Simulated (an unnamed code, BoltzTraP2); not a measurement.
**Strain and the band edges of MnI2**

Aim: how do the band edges of MnI2 move and split under small strains?

Main program and level: unnamed code; DFT PBEsol, scalar-relativistic, plane waves, PAW.

The database entry behind the starting cell has ideal inner coordinates that were not refined, so it need not match the best structure at ambient conditions.

### 1. The structure

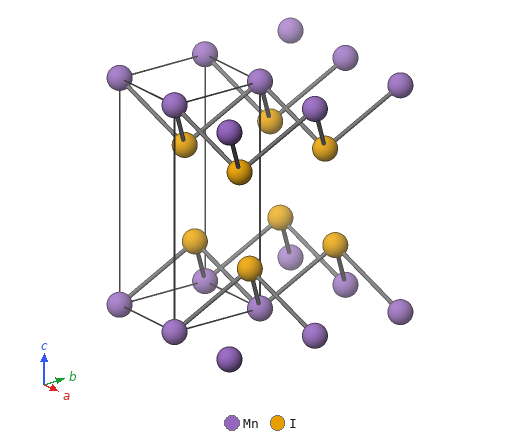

The starting structure, seen slightly off an axis (manganese purple, iodine orange). 2×2×1 cells are drawn. Bonds to atoms that aren't drawn are left out. Some periodic images of atoms are drawn too.

Coordinates:

```cif
data_structure
_symmetry_space_group_name_H-M 'P-3m1'
_symmetry_Int_Tables_number 164
_cell_length_a 4.1600
_cell_length_b 4.1600
_cell_length_c 6.8200
_cell_angle_alpha 90.000
_cell_angle_beta 90.000
_cell_angle_gamma 120.000
_cell_volume 102.21
loop_
_atom_site_label
_atom_site_type_symbol
_atom_site_symmetry_multiplicity
_atom_site_Wyckoff_symbol
_atom_site_fract_x
_atom_site_fract_y
_atom_site_fract_z
_atom_site_occupancy
Mn1 Mn 1 a 0.00000 0.00000 0.00000 1
I1 I 2 d 0.33333 0.66667 0.25000 1
```

### 2. The cell as tabulated

The cell keeps its given size, so that the results do not carry the functional's error in volume. The ions relax in it.

Contents of input.yaml:

```yaml
crystal:
  lattice:
    - [4.16, 0.0, 0.0]
    - [-2.08, 3.602666, 0.0]
    - [0.0, 0.0, 6.82]
  atoms:
    - { symbol: Mn, position: [0.0, 0.0, 0.0], spin: 4.93 }
    - { symbol: I, position: [0.333333, 0.666667, 0.25] }
    - { symbol: I, position: [0.666667, 0.333333, 0.75] }
kpoints:
  mp_grid: { grid: [9, 9, 4] }
hamiltonian:
  xc: pbesol
scf:
  occupations: { method: gaussian, width: 0.02 }
output:
  forces: true
  stress: true
  eigenvalues: true
  populations: true
  write_density: true
  write_potential: true
  elf: true
  volumetric_format: npy
magnetization:
  spin_polarized: true
relax:
  adjacent_minimum: "off"
  f_tol: 0.001
  max_steps: 60
```

Command:

```sh
> dft run input.yaml --threads 2 --pin off --max-ram 5120MiB --backend cpu --events-out ev --progress --plain --runs-dir out
```

Numbers of over 12 decimals in the logs are rounded to 6 here.

Log:

```text
[...]
atoms:
    - { symbol: Mn, position: [0, 0, 0.0] }
    - { symbol: I, position: [0.333333, 0.666667, 0.234277] }
    - { symbol: I, position: [0.666667, 0.333333, 0.765723] }
--- Löwdin populations: 3 sites ---
  site symbol       q [e]    m [muB]
     0     Mn     14.0394     4.5943
     1      I     17.3797     0.1819
     2      I     17.3797     0.1819
  spilling = 0.004105 (of n_electrons = 49.000000)
[key lines of the parts left out:]
SCF converged after 6 iterations
Magnetization: 5.0000 μB (27.0000 up, 22.0000 down)
Free energy (F): -18734.334703 eV
Fermi energy:    7.018278 eV
P = ⅓ Tr σ = -0.8940 GPa (-8.940 kbar)
```

Run time: 13 s. Hardware: 2 threads of AMD EPYC 9R45, shared host; peak memory 0.62 GiB.

The steps of the relaxation:

| step | energy less that of the first step (eV) | largest force component (eV/Å) |
| --- | --- | --- |
| 1 | 0.0000 | 0.5328 |
| 2 | -0.0313 | 0.3937 |
| 3 | -0.0579 | 0.0534 |
| 4 | -0.0584 | 0.0038 |
| 5 | -0.0585 | 0.0004 |

Forces are held to the 12 operations that the run works with; a distortion that breaks them can't arise in this run.

The atoms that moved most (Å):

| atom | dx | dy | dz | length |
| --- | --- | --- | --- | --- |
| I2 | 0.000 | 0.000 | -0.107 | 0.107 |
| I3 | 0.000 | 0.000 | 0.107 | 0.107 |

Final coordinates:

```cif
data_structure
_symmetry_space_group_name_H-M 'P 1'
_symmetry_Int_Tables_number 1
_cell_length_a 4.1600
_cell_length_b 4.1600
_cell_length_c 6.8200
_cell_angle_alpha 90.000
_cell_angle_beta 90.000
_cell_angle_gamma 120.000
_cell_volume 102.21
loop_
_atom_site_label
_atom_site_type_symbol
_atom_site_fract_x
_atom_site_fract_y
_atom_site_fract_z
_atom_site_occupancy
Mn1 Mn 0.00000 0.00000 0.00000 1
I2 I 0.33333 0.66667 0.23428 1
I3 I 0.66667 0.33333 0.76572 1
```

Numbers from this step:

```yaml
free_energy: -18734.3347 eV
magnetization: 5.000 μB
absolute_magnetization: 5.000 μB
site_moments: 4.432, 0.1045, 0.1045 μB
pressure: -0.8940 GPa
energy_per_atom: -6244.7782 eV
volume_per_atom: 34.07 Å³
gap_by_spin: 2.657, 1.805 eV
vbm_k: 0, 0, -0.5
cbm_k: 0, 0.4444, 0
gap_on_the_ground_state_mesh: 1.046 eV
direct_gap_on_the_ground_state_mesh: 1.159 eV
```

The relaxation ends 19 meV an atom lower, with a largest force component of 3.8e-4 eV/Å.

### 3. Curvature at the band edges

The curvature is taken from levels at small steps around each extremum, in 13 directions and at two step lengths.

Contents of input.yaml:

```yaml
crystal:
  lattice:
    - [4.1600001849, 0.0, 0.0]
    - [-2.0800000925, 3.6026658399, 0.0]
    - [0.0, 0.0, 6.82]
  atoms:
    - { symbol: Mn, position: [0.0, 0.0, 0.0], spin: 4.88 }
    - { symbol: I, position: [0.3333333333, 0.6666666667, 0.2342770338], spin: 0.11 }
    - { symbol: I, position: [0.6666666667, 0.3333333333, 0.7657229662], spin: 0.11 }
kpoints:
  mp_grid: { grid: [9, 9, 4] }
hamiltonian:
  xc: pbesol
scf:
  occupations: { method: gaussian, width: 0.01 }
  n_extra_bands: 9
output:
  eigenvalues: true
  populations: true
  eigenstates:
    kpoints:
      - [0.0, -0.5, 0.0]
      - [0.005296677, -0.502648338, 0.0]
      - [0.0, -0.495412943, 0.0]
      - [0.0, -0.5, 0.008683494]
      - [0.003745316, -0.498629119, 0.0]
      - [0.003745316, -0.505116197, 0.0]
      - [0.003745316, -0.501872658, 0.006140157]
      - [0.003745316, -0.501872658, -0.006140157]
      [... 257 more points cut here ...]
magnetization:
  spin_polarized: true
checkpoint:
  read: start.run
  write: ck
  compress: false
  write_wavefunctions: false
  write_every: 100000
```

Log:

```text
[...]
k-point 2 ↑: bands = [... 21 lower, 4.2098, 4.3087, 5.3178, 5.3178, 6.4957, 6.4957, 10.2932, 10.3361, ... 5 higher]
  k-point 42 ↓: bands = [... 21 lower, 4.7147, 7.9912, 8.1700, 8.1700, 8.8447, 8.8447, 11.6361, 12.0593, ... 5 higher]
--- Löwdin populations: 3 sites ---
  site symbol       q [e]    m [muB]
     0     Mn     14.0394     4.5943
     1      I     17.3797     0.1819
     2      I     17.3797     0.1819
  spilling = 0.004105 (of n_electrons = 49.000000)
[key lines of the parts left out:]
SCF converged after 3 iterations
Magnetization: 5.0000 μB (27.0000 up, 22.0000 down)
Free energy (F): -18734.334710 eV
Fermi energy:    7.018428 eV
```

The job ended after 9.5 s (2 threads; peak memory 1 GiB; 19 s of CPU time).

Numbers from this step:

```
gap                             : 1.036 eV
least direct gap at the extrema : 1.149 eV
```

Principal masses from central differences at 0.008 and 0.03 1/Å; none where several bands meet, where no mass tensor could be fitted or where the gap at the point is too small for a parabola. Band extrema:

| band | point | k1 | k2 | k3 | valleys in the zone | degeneracy | E - E_VBM (eV) | direct gap there (eV) | m1 (m_e) | m2 (m_e) | m3 (m_e) | DOS mass of one valley (m_e) | conductivity mass (m_e) | non-parabolicity (1/eV) |
| --- | --- | --- | --- | --- | --- | --- | --- | --- | --- | --- | --- | --- | --- | --- |
| conduction | M | 0 | -0.5 | 0 | 3 | 1 | 1.036 | 1.149 | 0.457 | 3.77 | 21.3 | 3.32 | 1.2 | - |
| conduction | L | 0 | -0.5 | -0.5 | 3 | 1 | 1.044 | 1.374 | - | - | - | - | - | - |
| conduction | A | 0 | 0 | -0.5 | 1 | 2 | 1.296 | 1.296 | - | - | - | - | - | - |
| valence | A | 0 | 0 | -0.5 | 1 | 2 | 0 | 1.296 | - | - | - | - | - | - |
| valence | M | 0 | -0.5 | 0 | 3 | 1 | -0.1124 | 1.149 | - | - | - | - | - | - |

The refined gap is 1.036 eV, 9 meV under the value on the ground-state mesh, which misses an extremum. Spin–orbit coupling is left out, and with these heavy atoms it can move the edges and change the masses.

### 4. Strained cell: uniform, +0.5 %

Uniform scaling of the cell gives the volume potentials and the stiffness against it.

The cell differs from the one that the last finished run ended in (a 4.160 → 4.181 Å, b 4.160 → 4.181 Å, c 6.820 → 6.854 Å).

Contents of input.yaml:

```yaml
crystal:
  lattice:
    - [4.1808001858, 0.0, 0.0]
    - [-2.0904000929, 3.6206791691, 0.0]
    - [0.0, 0.0, 6.8541]
  atoms:
    - { symbol: Mn, position: [0.0, 0.0, 0.0], spin: 4.88 }
    - { symbol: I, position: [0.3333333333, 0.6666666667, 0.2342770338], spin: 0.11 }
    - { symbol: I, position: [0.6666666667, 0.3333333333, 0.7657229662], spin: 0.11 }
kpoints:
  mp_grid: { grid: [6, 6, 4] }
hamiltonian:
  xc: pbesol
scf:
  occupations: { method: gaussian, width: 0.01 }
  n_extra_bands: 7
output:
  forces: true
  stress: true
  eigenvalues: true
  populations: true
  eigenstates:
    kpoints:
      - [0.5, 0.5, 0.0]
      - [0.0, 0.5, 0.0]
      - [0.5, 0.0, 0.0]
      - [0.5, 0.5, 0.5]
      - [0.0, 0.5, 0.5]
      - [0.5, 0.0, 0.5]
      - [0.0, 0.0, 0.5]
      - [0.0, 0.0, 0.5]
  write_potential: true
  volumetric_format: npy
magnetization:
  spin_polarized: true
relax:
  adjacent_minimum: "off"
  f_tol: 0.002
  max_steps: 30
```

Log:

```text
[...]
atoms:
    - { symbol: Mn, position: [0, 0, 0.0] }
    - { symbol: I, position: [0.333333, 0.666667, 0.232100] }
    - { symbol: I, position: [0.666667, 0.333333, 0.767900] }
--- Löwdin populations: 3 sites ---
  site symbol       q [e]    m [muB]
     0     Mn     14.0355     4.6001
     1      I     17.3826     0.1793
     2      I     17.3826     0.1793
  spilling = 0.004068 (of n_electrons = 49.000000)
[key lines of the parts left out:]
SCF converged after 5 iterations
Magnetization: 5.0000 μB (27.0000 up, 22.0000 down)
Free energy (F): -18734.323730 eV
Fermi energy:    6.823889 eV
P = ⅓ Tr σ = -1.0826 GPa (-10.826 kbar)
```

Wall time 6.3 s (2 threads); peak memory 0.54 GiB.

The steps of the relaxation:

| step | energy less that of the first step (eV) | largest force component (eV/Å) |
| --- | --- | --- |
| 1 | 0.0000 | 0.0787 |
| 2 | -0.0004 | 0.0671 |
| 3 | -0.0012 | 0.0015 |
| 4 | -0.0012 | 0.0014 |

Forces are held to the 12 operations that the run works with; a distortion that breaks them can't arise in this run.

The atoms that moved most (Å):

| atom | dx | dy | dz | length |
| --- | --- | --- | --- | --- |
| I3 | 0.000 | 0.000 | 0.015 | 0.015 |
| I2 | 0.000 | 0.000 | -0.015 | 0.015 |

The relaxed structure:

```xyz
3
Lattice="4.1808 0.0000 0.0000 -2.0904 3.6207 0.0000 0.0000 0.0000 6.8541" Properties=species:S:1:pos:R:3 pbc="T T T"
Mn    0.0000    0.0000    0.0000
I     0.0000    2.4138    1.5908
I     2.0904    1.2069    5.2633
```

From the run's Fermi level; bands 1 to 49 are filled; both spin channels merged, filled and empty levels each in order. Levels at the listed points:

| k1 | k2 | k3 | band 47 (eV) | band 48 (eV) | band 49 (eV) | band 50 (eV) | band 51 (eV) | band 52 (eV) |
| --- | --- | --- | --- | --- | --- | --- | --- | --- |
| 0.5 | 0.5 | 0 | -2.427 | -1.045 | -0.644 | 0.5401 | 1.142 | 1.154 |
| 0 | 0.5 | 0 | -2.427 | -1.045 | -0.644 | 0.5401 | 1.142 | 1.154 |
| 0.5 | 0 | 0 | -2.427 | -1.045 | -0.644 | 0.5401 | 1.142 | 1.154 |
| 0.5 | 0.5 | 0.5 | -2.377 | -0.8968 | -0.8453 | 0.5483 | 1.149 | 1.155 |
| 0 | 0.5 | 0.5 | -2.377 | -0.8968 | -0.8453 | 0.5483 | 1.149 | 1.155 |
| 0.5 | 0 | 0.5 | -2.377 | -0.8968 | -0.8453 | 0.5483 | 1.149 | 1.155 |
| 0 | 0 | 0.5 | -1.547 | -0.54 | -0.54 | 0.7853 | 0.7853 | 0.9688 |
| 0 | 0 | 0.5 | -1.547 | -0.54 | -0.54 | 0.7853 | 0.7853 | 0.9688 |

The pressure is -1.08 GPa.

### 5. Strained cell: uniform, -0.5 %

The same strain reversed: the difference of the two runs gives the linear term.

The cell differs from the one that the last finished run ended in (a 4.181 → 4.139 Å, b 4.181 → 4.139 Å, c 6.854 → 6.786 Å).

input.yaml, as its differences from that of step 4:

```diff
@@ -2,5 +2,5 @@
   lattice:
-    - [4.1808001858, 0.0, 0.0]
-    - [-2.0904000929, 3.6206791691, 0.0]
-    - [0.0, 0.0, 6.8541]
+    - [4.139200184, 0.0, 0.0]
+    - [-2.069600092, 3.5846525107, 0.0]
+    - [0.0, 0.0, 6.7859]
   atoms:
```

Log:

```text
[...]
Crystal: 3 atoms, lattice volume = 100.686 Å³
Basis set: ecut = 420 eV, 1967 PW (Γ), exchange–correlation on 60×60×96 points (8 copies of the dense FFT grid, shifted against one another)
Bands: 32, of which v1, the nominal top of the filled ones, is band 25 counted from 1 (24 counted from 0)
[...]
atoms:
    - { symbol: Mn, position: [0, 0, 0.0] }
    - { symbol: I, position: [0.333333, 0.666667, 0.236545] }
    - { symbol: I, position: [0.666667, 0.333333, 0.763455] }
--- Löwdin populations: 3 sites ---
  site symbol       q [e]    m [muB]
     0     Mn     14.0426     4.5895
     1      I     17.3775     0.1843
     2      I     17.3775     0.1843
  spilling = 0.004129 (of n_electrons = 49.000000)
[key lines of the parts left out:]
SCF converged after 5 iterations
Magnetization: 5.0000 μB (27.0000 up, 22.0000 down)
Free energy (F): -18734.340582 eV
Fermi energy:    7.206947 eV
P = ⅓ Tr σ = -0.6713 GPa (-6.713 kbar)
```

Run time: 6 s. Hardware: 2 threads; peak memory 0.54 GiB; 11 s of CPU time.

Step by step:

| step | energy less that of the first step (eV) | largest force component (eV/Å) |
| --- | --- | --- |
| 1 | 0.0000 | 0.0834 |
| 2 | -0.0001 | 0.0783 |
| 3 | -0.0013 | 0.0015 |
| 4 | -0.0013 | 0.0016 |

Forces are held to the 12 operations that the run works with; a distortion that breaks them can't arise in this run.

The atoms that moved most (Å):

| atom | dx | dy | dz | length |
| --- | --- | --- | --- | --- |
| I3 | 0.000 | 0.000 | -0.015 | 0.015 |
| I2 | 0.000 | 0.000 | 0.015 | 0.015 |

The relaxed structure:

```cif
data_structure
_symmetry_space_group_name_H-M 'P 1'
_symmetry_Int_Tables_number 1
_cell_length_a 4.1392
_cell_length_b 4.1392
_cell_length_c 6.7859
_cell_angle_alpha 90.000
_cell_angle_beta 90.000
_cell_angle_gamma 120.000
_cell_volume 100.69
loop_
_atom_site_label
_atom_site_type_symbol
_atom_site_fract_x
_atom_site_fract_y
_atom_site_fract_z
_atom_site_occupancy
Mn1 Mn 0.00000 0.00000 0.00000 1
I2 I 0.33333 0.66667 0.23654 1
I3 I 0.66667 0.33333 0.76346 1
```

From the run's Fermi level; bands 1 to 49 are filled; both spin channels merged, filled and empty levels each in order. Levels at the listed points:

| k1 | k2 | k3 | band 47 (eV) | band 48 (eV) | band 49 (eV) | band 50 (eV) | band 51 (eV) | band 52 (eV) |
| --- | --- | --- | --- | --- | --- | --- | --- | --- |
| 0.5 | 0.5 | 0 | -2.445 | -1.06 | -0.6161 | 0.4951 | 1.159 | 1.16 |
| 0 | 0.5 | 0 | -2.445 | -1.06 | -0.6161 | 0.4951 | 1.159 | 1.16 |
| 0.5 | 0 | 0 | -2.445 | -1.06 | -0.6161 | 0.4951 | 1.159 | 1.16 |
| 0.5 | 0.5 | 0.5 | -2.413 | -0.8773 | -0.8527 | 0.5024 | 1.153 | 1.173 |
| 0 | 0.5 | 0.5 | -2.413 | -0.8773 | -0.8527 | 0.5024 | 1.153 | 1.173 |
| 0.5 | 0 | 0.5 | -2.413 | -0.8773 | -0.8527 | 0.5024 | 1.153 | 1.173 |
| 0 | 0 | 0.5 | -1.53 | -0.4951 | -0.4951 | 0.7699 | 0.7699 | 0.9499 |
| 0 | 0 | 0.5 | -1.53 | -0.4951 | -0.4951 | 0.7699 | 0.7699 | 0.9499 |

The pressure is -0.67 GPa.

### 6. Strained cell: along x, +0.5 %

A stretch along x gives the potentials and stresses for that axis.

The cell differs from the one that the last finished run ended in (a 4.139 → 4.181 Å, b 4.139 → 4.165 Å, c 6.786 → 6.820 Å).

input.yaml, as its differences from that of step 5:

```diff
@@ -2,5 +2,5 @@
   lattice:
-    - [4.139200184, 0.0, 0.0]
-    - [-2.069600092, 3.5846525107, 0.0]
-    - [0.0, 0.0, 6.7859]
+    - [4.1808001858, 0.0, 0.0]
+    - [-2.0904000929, 3.6026658399, 0.0]
+    - [0.0, 0.0, 6.82]
   atoms:
```

Log:

```text
[...]
Crystal: 3 atoms, lattice volume = 102.723 Å³
Basis set: ecut = 420 eV, 1981 PW (Γ), exchange–correlation on 60×60×96 points (8 copies of the dense FFT grid, shifted against one another)
Bands: 32, of which v1, the nominal top of the filled ones, is band 25 counted from 1 (24 counted from 0)
Symmetry: 4 space group operations
[...]
atoms:
    - { symbol: Mn, position: [0.0, 0.0, 0.0] }
    - { symbol: I, position: [0.333329, 0.666658, 0.233712] }
    - { symbol: I, position: [0.666671, 0.333342, 0.766288] }
--- Löwdin populations: 3 sites ---
  site symbol       q [e]    m [muB]
     0     Mn     14.0375     4.5972
     1      I     17.3812     0.1807
     2      I     17.3812     0.1807
  spilling = 0.004085 (of n_electrons = 49.000000)
[key lines of the parts left out:]
SCF converged after 3 iterations
Magnetization: 5.0000 μB (27.0000 up, 22.0000 down)
Free energy (F): -18734.328683 eV
Fermi energy:    6.952313 eV
P = ⅓ Tr σ = -0.9729 GPa (-9.729 kbar)
```

Run time: 11 s. Hardware: 2 threads; peak memory 0.59 GiB.

No atom moved by 0.005 Å in the relaxation.

From the run's Fermi level; bands 1 to 49 are filled; both spin channels merged, filled and empty levels each in order. Levels at the listed points:

| k1 | k2 | k3 | band 47 (eV) | band 48 (eV) | band 49 (eV) | band 50 (eV) | band 51 (eV) | band 52 (eV) |
| --- | --- | --- | --- | --- | --- | --- | --- | --- |
| 0.5 | 0.5 | 0 | -2.428 | -1.058 | -0.632 | 0.5239 | 1.139 | 1.153 |
| 0 | 0.5 | 0 | -2.448 | -1.048 | -0.6507 | 0.5251 | 1.143 | 1.152 |
| 0.5 | 0 | 0 | -2.428 | -1.058 | -0.632 | 0.5239 | 1.139 | 1.153 |
| 0.5 | 0.5 | 0.5 | -2.386 | -0.8987 | -0.8463 | 0.5318 | 1.143 | 1.156 |
| 0 | 0.5 | 0.5 | -2.38 | -0.8892 | -0.8665 | 0.5361 | 1.146 | 1.157 |
| 0.5 | 0 | 0.5 | -2.386 | -0.8987 | -0.8463 | 0.5318 | 1.143 | 1.156 |
| 0 | 0 | 0.5 | -1.54 | -0.5395 | -0.5238 | 0.7719 | 0.7823 | 0.9602 |
| 0 | 0 | 0.5 | -1.54 | -0.5395 | -0.5238 | 0.7719 | 0.7823 | 0.9602 |

### 7. Strained cell: along x, -0.5 %

The opposite sign, so that central differences cancel the even orders.

The cell differs from the one that the last finished run ended in (a 4.181 → 4.139 Å, b 4.165 → 4.155 Å, γ 120.1 → 119.9°).

input.yaml, as its differences from that of step 6:

```diff
@@ -2,4 +2,4 @@
   lattice:
-    - [4.1808001858, 0.0, 0.0]
-    - [-2.0904000929, 3.6026658399, 0.0]
+    - [4.139200184, 0.0, 0.0]
+    - [-2.069600092, 3.6026658399, 0.0]
     - [0.0, 0.0, 6.82]
```

Log:

```text
[...]
Crystal: 3 atoms, lattice volume = 101.701 Å³
Basis set: ecut = 420 eV, 1969 PW (Γ), exchange–correlation on 60×60×96 points (8 copies of the dense FFT grid, shifted against one another)
Bands: 32, of which v1, the nominal top of the filled ones, is band 25 counted from 1 (24 counted from 0)
Symmetry: 4 space group operations
[...]
atoms:
    - { symbol: Mn, position: [0, 0.0, 0.0] }
    - { symbol: I, position: [0.333326, 0.666652, 0.234872] }
    - { symbol: I, position: [0.666674, 0.333348, 0.765128] }
--- Löwdin populations: 3 sites ---
  site symbol       q [e]    m [muB]
     0     Mn     14.0407     4.5923
     1      I     17.3789     0.1830
     2      I     17.3789     0.1830
  spilling = 0.004111 (of n_electrons = 49.000000)
[key lines of the parts left out:]
SCF converged after 3 iterations
Magnetization: 5.0000 μB (27.0000 up, 22.0000 down)
Free energy (F): -18734.337053 eV
Fermi energy:    7.082969 eV
P = ⅓ Tr σ = -0.7889 GPa (-7.889 kbar)
```

Elapsed: 11 s, on 2 threads; peak memory 0.61 GiB.

No atom moved by 0.005 Å in the relaxation.

From the run's Fermi level; bands 1 to 49 are filled; both spin channels merged, filled and empty levels each in order. Levels at the listed points:

| k1 | k2 | k3 | band 47 (eV) | band 48 (eV) | band 49 (eV) | band 50 (eV) | band 51 (eV) | band 52 (eV) |
| --- | --- | --- | --- | --- | --- | --- | --- | --- |
| 0.5 | 0.5 | 0 | -2.452 | -1.053 | -0.6358 | 0.5044 | 1.149 | 1.159 |
| 0 | 0.5 | 0 | -2.432 | -1.063 | -0.617 | 0.5032 | 1.15 | 1.154 |
| 0.5 | 0 | 0 | -2.452 | -1.053 | -0.6358 | 0.5044 | 1.149 | 1.159 |
| 0.5 | 0.5 | 0.5 | -2.412 | -0.8851 | -0.8557 | 0.512 | 1.148 | 1.168 |
| 0 | 0.5 | 0.5 | -2.419 | -0.8929 | -0.8375 | 0.5076 | 1.148 | 1.163 |
| 0.5 | 0 | 0.5 | -2.412 | -0.8851 | -0.8557 | 0.512 | 1.148 | 1.168 |
| 0 | 0 | 0.5 | -1.526 | -0.5194 | -0.5032 | 0.7652 | 0.776 | 0.9514 |
| 0 | 0 | 0.5 | -1.526 | -0.5194 | -0.5032 | 0.7652 | 0.776 | 0.9514 |

[end of part 1 of 2]

[Launcher and loader lines and one remark on files are left out of these logs.]

[Logs are printed without paths, hosts, clocks, repeated set-up lines and the standing remarks that a program may print on its own settings, such as how far it seeks lower states.]

[Hosts, paths, dates, database ids (printed as entryN), source tags and the programs' standing remarks are cut or masked in the printed files.]
